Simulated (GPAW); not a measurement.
# A GW chain in GPAW: P2Ru (Pnnm), part 2 of 2

How does a plane-wave GW calculation on P2Ru (Pnnm) run from the first input to the gap?

GPAW 26.7.0; LDA and many-body steps on it, plane waves. Known limits of the many-body steps: not at the basis limit; no spin polarisation; d states lean on the start; no spin-orbit coupling; coarse k mesh.

So far. Step 3 (Bands along the symmetry lines): The gap is 0.436 eV, as in the run before at this level. Step 4 (Empty states on the mesh, 4×4×6 mesh, 112 bands): On this mesh the gap is 0.527 eV. The earlier step found 0.436 eV, so this mesh misses an edge.

## Step 5: Screening and self-energy, 4×4×6 mesh, 102 bands, screening to 65 eV

G0W0 replaces the xc potential by the self-energy, built once from these orbitals. Only a window of levels is corrected, while the sums run over the empty bands that the input names.

This step: G0W0 on LDA, plane waves, PAW.

Input file run.py:

```python
import json
import numpy as np
from gpaw.mpi import world
from gpaw.response.g0w0 import G0W0

gw = G0W0('full.gpw',
    filename='gw',
    kpts=[0, 1, 5, 11],
    bands=(24, 28),
    ecut=65,
    nbands=102,
    integrate_gamma='WS',
    ppa=True)
gw.calculate()
res = {mode: {k: v for k, v in r.items() if k != 'sigma_eskwn'}
       for mode, r in gw.all_results.items()}

if world.rank == 0:
    with open('result.json', 'w') as f:
        json.dump(res, f, default=lambda x: x.tolist())
```

The run is started by

```
$ mpirun -n 8 gpaw python run.py
```

Numbers of over 12 decimals in the logs are rounded to 6 here.

Log:

```text
Using integrator: PointIntegrator
FrequencyGridDescriptor(from 0.000+0.000j to 0.000+27.211j eV, 2 points)
Nonperiodic BCs:  [False False False]
Using integrator: PointIntegrator
FrequencyGridDescriptor(from 0.000+0.000j to 0.000+27.211j eV, 2 points)
Nonperiodic BCs:  [False False False]
  ___  _ _ _
 |   || | | |
 | | || | | |
 |__ ||_____|
 |___|

BZ k-points: Symmetries present (total): 4

  [... matrices ...]
96 k-points: 4 x 4 x 6 Monkhorst-Pack grid + [1/8,1/8,1/12]
40 k-points in the irreducible part of the Brillouin zone
       k-points in crystal coordinates                weights
   0:     0.00000000    0.00000000    0.00000000          1/96
   1:     0.00000000    0.00000000    0.16666667          2/96
   2:     0.00000000    0.00000000    0.33333333          2/96
   3:     0.00000000    0.00000000    0.50000000          1/96
   4:     0.00000000    0.25000000    0.00000000          2/96
   5:     0.00000000    0.25000000    0.16666667          4/96
   6:     0.00000000    0.25000000    0.33333333          4/96
   7:     0.00000000    0.25000000    0.50000000          2/96
   8:     0.00000000    0.50000000    0.00000000          1/96
   9:     0.00000000    0.50000000    0.16666667          2/96
          ...
  39:     0.50000000    0.50000000    0.50000000          1/96

Distributing spins, k-points and bands (1 x 4 x 4) over 8 processes
Number of blocks: 1

Quasi particle states:
k-points (IBZ indices): [0, 1, 5, 11]
Band range: (24, 28)
  [... matrices ...]
Computational parameters:
Plane wave cut-off: 65 eV
Number of bands: 102
Coulomb cutoff: None
Broadening: 0.1 eV

fxc modes: GW
Kernel: RPA
Using Godby-Needs plasmon-pole approximation:
  Fitting energy: i*E0, E0 = 1.000 Hartree
Summing all q:

Calculating screened Coulomb potential
No Coulomb truncation
FrequencyGridDescriptor(from 0.000+0.000j to 0.000+27.211j eV, 2 points)
Removing empty qpoint cache files...

Calculating chi0 body with:
    Ground state adapter containing:
    Number of spins: 1
    Number of kpoints: 96
    Number of irreducible kpoints: 40
    Number of completely occupied states: 26
    Number of partially occupied states: 26
    Occupied states memory: 4.820251 M / cpu

    Linear response parametrization:
    q_c: [0.0, 0.0, 1.3877787807814457e-17]
    Number of frequency points: 2
    Planewave cutoff: 65.0
    Number of bands: 102
    Number of planewaves: 103
    Broadening (eta): 1e-06
    comm.size: 8
    kncomm.size: 8
    blockcomm.size: 1

    Memory estimate of potentially large arrays:
        chi0_wGG: 0.323761 M / cpu
Integrating chi0 body.

Symmetries of q_c:
    Direct symmetries (Uq -> q): 4
    Indirect symmetries (TUq -> q): 0
In total 4 allowed symmetries.

  [... matrices ...]
40 groups of equivalent kpoints. 58.333333% reduction.

Integral kind: response function
Integrating chi0 head and wings.

Symmetries of q_c:
    Direct symmetries (Uq -> q): 4
    Indirect symmetries (TUq -> q): 0
In total 4 allowed symmetries.

  [... matrices ...]
40 groups of equivalent kpoints. 58.333333% reduction.

Integral kind: response function wings

Calculating chi0 body with:
    Ground state adapter containing:
    Number of spins: 1
    Number of kpoints: 96
    Number of irreducible kpoints: 40
    Number of completely occupied states: 26
    Number of partially occupied states: 26
[... the further q-points ...]

Results:
f:      Occupation numbers
eps:     KS-eigenvalues [eV]
vxc:     KS vxc [eV]
exx:     Exact exchange [eV]
sigma:   Self-energies [eV]
dsigma:  Self-energy derivatives
Z:       Renormalization factors
qp:      QP-energies [eV]

k-point 0 (0): (0.000, 0.000, 0.000)                GW
band       f     eps     vxc     exx   sigma  dsigma       Z      qp
                                                                   GW
  24   1.000   9.083 -23.883 -26.903   4.427  -0.308   0.765  10.159
  25   1.000   9.348 -24.517 -27.529   4.475  -0.307   0.765  10.467
  26   0.000  11.182 -15.095 -11.179  -2.980  -0.265   0.790  11.922
  27   0.000  12.691 -15.576 -10.604  -3.863  -0.274   0.785  13.561

k-point 1 (1): (0.000, 0.000, 0.167)                GW
band       f     eps     vxc     exx   sigma  dsigma       Z      qp
                                                                   GW
  24   1.000   8.475 -21.760 -24.019   3.511  -0.294   0.773   9.443
  25   1.000   8.940 -22.485 -25.414   4.157  -0.305   0.766   9.881
  26   0.000  10.155 -19.398 -16.074  -1.976  -0.276   0.784  11.213
  27   0.000  11.029 -16.302 -12.130  -3.081  -0.267   0.789  11.890

k-point 2 (5): (0.000, 0.250, 0.167)                GW
band       f     eps     vxc     exx   sigma  dsigma       Z      qp
                                                                   GW
  24   1.000   8.832 -16.729 -18.263   2.125  -0.265   0.791   9.299
  25   1.000   9.299 -22.185 -24.462   3.510  -0.290   0.775  10.254
  26   0.000  10.466 -19.511 -16.101  -2.046  -0.276   0.784  11.535
  27   0.000  11.150 -17.613 -13.615  -2.786  -0.271   0.787  12.104

k-point 3 (11): (0.000, 0.500, 0.500)                GW
band       f     eps     vxc     exx   sigma  dsigma       Z      qp
                                                                   GW
  24   1.000   9.628 -15.881 -17.041   1.642  -0.252   0.798  10.013
  25   1.000   9.628 -15.881 -17.041   1.642  -0.252   0.798  10.013
  26   0.000  10.930 -23.954 -19.277  -2.736  -0.292   0.774  12.433
  27   0.000  10.930 -23.954 -19.277  -2.736  -0.292   0.774  12.433
```

Run time: 2.1 min. Hardware: 8 MPI ranks of Arm Neoverse V2, shared host; peak memory 3 GiB.

This step gave:

```yaml
g0w0_gap_on_the_mesh: 0.7457 eV
least_direct_g0w0_gap_on_the_computed_points: 1.281 eV
z_at_the_valence_top: 0.7650
z_at_the_conduction_bottom: 0.7839
starting_gap_on_the_mesh: 0.5268 eV
k_of_the_valence_top: 0, 0, 0
k_of_the_conduction_bottom: 0, 0, 0.1667
```

The gap on the mesh goes from 0.53 eV to 0.75 eV, a correction of +0.22 eV. The start differs from the 0.44 eV found before because the two sample other k points.

Limits: finite bands, cutoff and mesh; no spin polarisation; d states lean on the start; no spin-orbit coupling; coarse k mesh. v1 is the top filled band, c1 the lowest empty one. The levels before and after the correction (eV, zero at the valence-band top of each column):

|  | conduction bottom | valence top |
| --- | --- | --- |
| Kohn-Sham | 0.53 | 0.00 |
| G0W0 | 0.75 | 0.00 |

|  | level | energy (eV) |
| --- | --- | --- |
| Kohn-Sham | Γ v2 | -0.545 |
| Kohn-Sham | Γ v1 | -0.280 |
| Kohn-Sham | Γ c1 | 1.554 |
| Kohn-Sham | Γ c2 | 3.063 |
| Kohn-Sham | (0 0 0.167) v2 | -1.152 |
| Kohn-Sham | (0 0 0.167) v1 | -0.688 |
| Kohn-Sham | (0 0 0.167) c1 | 0.527 |
| Kohn-Sham | (0 0 0.167) c2 | 1.401 |
| G0W0 | Γ v2 | -0.308 |
| G0W0 | Γ v1 | 0.000 |
| G0W0 | Γ c1 | 1.455 |
| G0W0 | Γ c2 | 3.094 |
| G0W0 | (0 0 0.167) v2 | -1.024 |
| G0W0 | (0 0 0.167) v1 | -0.586 |
| G0W0 | (0 0 0.167) c1 | 0.746 |
| G0W0 | (0 0 0.167) c2 | 1.423 |

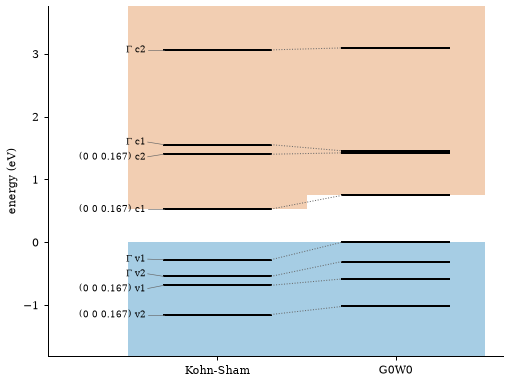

Levels before and after the correction. Shaded: valence and conduction bands.

## Step 6: Where the time went

Times are wall times on 8 MPI ranks of Arm Neoverse V2, shared host, good to a factor of about two.

| step | time | share | memory (GiB) |
| --- | --- | --- | --- |
| ground state | 13 s | 7 % | 1.4 |
| bands along the symmetry lines | 15 s | 9 % | 1.6 |
| empty states on the mesh | 27 s | 15 % | 1.7 |
| screening and self-energy | 2.1 min | 69 % | 3.0 |

## Step 7: Outcome

```
LDA gap                              : 0.44 eV, indirect
G0W0 gap on the mesh                 : 0.75 eV
G0W0 gap over the zone (rigid shift) : 0.65 eV
GW settings                          : 4×4×6 mesh, 102 bands, screening to 65 eV, Godby-Needs plasmon pole
known limits                         : not at the basis limit; no spin polarisation; d states lean on the start; no spin-orbit coupling; coarse k mesh
```

What this shows: G0W0 moves the gap on the mesh from 0.53 eV to 0.75 eV (+0.22 eV), with Z of 0.76 and 0.78 at the edges. The mesh misses the band edges by 0.09 eV in all; a rigid shift gives 0.65 eV for the zone. The dearest step here is «screening and self-energy». Bands and cutoff are finite, so the gap is not at the basis limit. The miss can reach some tenths of an eV and take either sign; the mesh is an error of its own. These stock PAW sets were not made for GW. A denser mesh or path gives a starting gap of 0.44 eV: the GW mesh misses a band edge, so its gaps are not the fundamental one. The 4×4×6 mesh is coarse for this cell, which bears on the long-range parts of exchange and screening. The runs have no spin polarisation. For a closed low-spin shell that is the natural state; where a d or f shell is open it is a constraint, and the gap is then not the crystal's own. With d states at the gap, one-shot GW leans hard on its start. The many-body steps are scalar-relativistic: spin-orbit coupling is not in them.

[Paths, hosts, dates, memory and timing lines, banners, echoed tables and standing remarks are left out of the program output.]

[Logs are printed without paths, hosts, clocks, repeated set-up lines and the standing remarks that a program may print on its own settings, such as how far it seeks lower states.]

[Runs of the session that timed out or met a known fault of the program may be left out.]

[Hosts, paths, dates, database ids (printed as entryN), source tags and the programs' standing remarks are cut or masked in the printed files.]
